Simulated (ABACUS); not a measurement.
**A series of single points on CsH**

System: CsH (Pm-3m, 2 atoms in the cell).
Method: Kohn-Sham DFT of a periodic cell, PBE, PseudoDojo NC SR 0.4.1 PBE standard, no spin polarisation (ABACUS 3.10.1).

The 7 runs differ only in the geometry, by an even scaling of the cell at fixed fractional positions. The structure derives from a Materials Project entry.

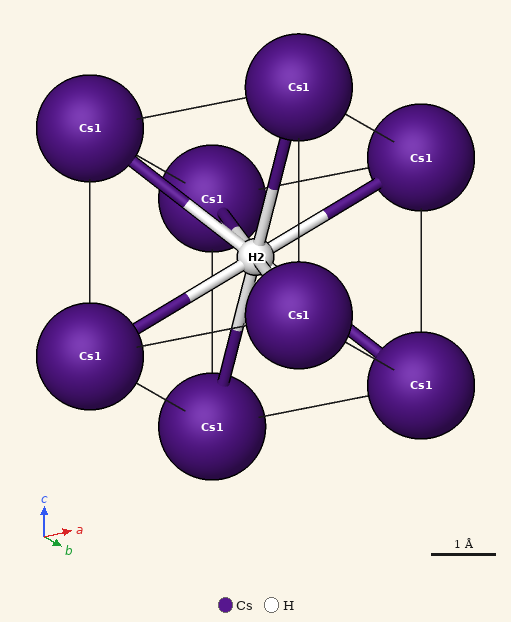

Figure 1. The structure of run 4 (ball-and-stick view of the cell of the calculation, seen at an oblique angle; atoms are numbered from 1 in the order of the input).

## The input of run 4
```
INPUT_PARAMETERS
suffix              CsH
calculation         scf
basis_type          lcao
pseudo_dir          ./
orbital_dir         ./
symmetry            1
dft_functional      pbe
ecutwfc             100
pseudo_rcut         10
nspin               1
nbands              9
ks_solver           genelpa
smearing_method     fd
smearing_sigma      0.00367493
scf_thr             1e-07
scf_nmax            100
mixing_type         broyden
mixing_beta         0.7
cal_force           1
cal_stress          1
out_mul             1
```

## File STRU of run 4
```
ATOMIC_SPECIES
Cs 132.9055 Cs.upf
H 1.0080 H.upf

NUMERICAL_ORBITAL
Cs_confined-atom_10au_3s2p2d.orb
H_confined-atom_6au_2s1p.orb

LATTICE_CONSTANT
1.8897261246

LATTICE_VECTORS
3.8184085400 0.0000000000 0.0000000000
0.0000000000 3.8184085400 0.0000000000
0.0000000000 0.0000000000 3.8184085400

ATOMIC_POSITIONS
Direct

Cs
0.0
1
0.0000000000 0.0000000000 0.0000000000 1 1 1

H
0.0
1
0.5000000000 0.5000000000 0.5000000000 1 1 1
```

## File KPT of run 4
```
K_POINTS
0
Gamma
7 7 7 0 0 0
```

Command:
```bash
OMP_NUM_THREADS=1 mpirun -np 4 abacus > log
```

Run 2 differs from it as follows:
```diff
-3.8184085400 0.0000000000 0.0000000000
-0.0000000000 3.8184085400 0.0000000000
-0.0000000000 0.0000000000 3.8184085400
+3.7668020984 0.0000000000 0.0000000000
+0.0000000000 3.7668020984 0.0000000000
+0.0000000000 0.0000000000 3.7668020984
```

## Results, with one run withheld

```csv
run,volume per atom (Å³),"free energy per atom, from the lowest run given (meV)",pressure (GPa),gap on the mesh (eV)
1,26.166,13.79,1.69,3.15
2,26.723,?,?,?
3,27.280,4.79,0.92,3.13
4,27.837,2.15,0.60,3.07
5,28.393,0.60,0.30,3.01
6,28.950,0.00,0.04,2.95
7,29.507,0.27,−0.19,2.90
```

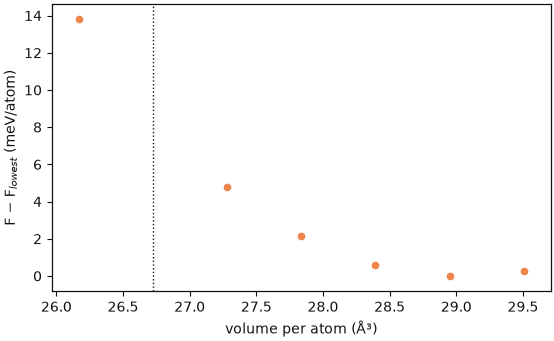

Figure 2. Free energy per atom of the runs given; the dotted line marks run 2.

What should run 2 give?

A cubic polynomial in V^(−2/3) (the Birch–Murnaghan form), fitted to the 6 runs given, misses them by under 0.01 meV per atom. With x = V^(−2/3) − 0.10849 Å⁻², it reads F = 1.6418 + 1248.3 x + 2.3732e+05 x² + 6.7937e+05 x³ (meV per atom). At run 2 it gives 8.62 meV per atom, and the run itself gives 8.63. The slope of the fit gives a pressure −dF/dV of 1.29 GPa there, and the run prints 1.29 GPa. The fit has its minimum at 29.046 Å³ per atom, where V d²F/dV² gives 12.7 GPa: the bulk modulus at this level, since symmetry fixes the shape and the positions. The gap on the mesh goes, without turning, from 3.15 eV in run 1 to 2.90 eV in run 7; run 2 has 3.14 eV. These are gaps of this functional on this mesh, which can miss the band edges; they aren't the measured gap.

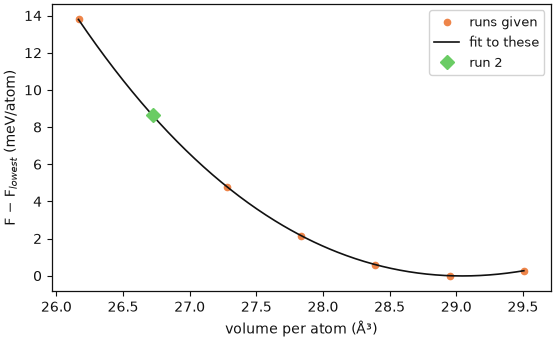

Figure 3. The fit and the withheld run.

## Some lines of the output (run 2)
```
[...]
 E_Fermi        0.2927521677         3.9830975829
 E_Fermi        0.4657956299         6.3374746696
 E_Fermi        0.4650271520         6.3270189912
 E_Fermi        0.4641486568         6.3150664513
 E_Fermi        0.4642090255         6.3158878094
 E_Fermi        0.4641808792         6.3155048601
 E_Fermi        0.4641846613         6.3155563180
 E_Fermi        0.4641836209         6.3155421620
 E_KS(sigma->0) -47.9305195519       -652.1281740066
 E_Fermi        0.4641836829         6.3155430063
 final etot is -652.12817401 eV
 EFERMI = 6.3155430063 eV
 TOTAL-PRESSURE: 12.887615 KBAR
 !FINAL_ETOT_IS -652.1281740065976464 eV
```

Notes: Points of doubt noted for this run: home made orbitals.

Wall time of the runs with 2 atoms in the input: PBE single point, 3 s; PBE equation of state (6 runs), 3.1 to 3.3 s each. They ran on 4 MPI ranks of Intel Xeon 6975P-C (Granite Rapids). This isn't a like-for-like benchmark. The hosts were shared with other jobs.
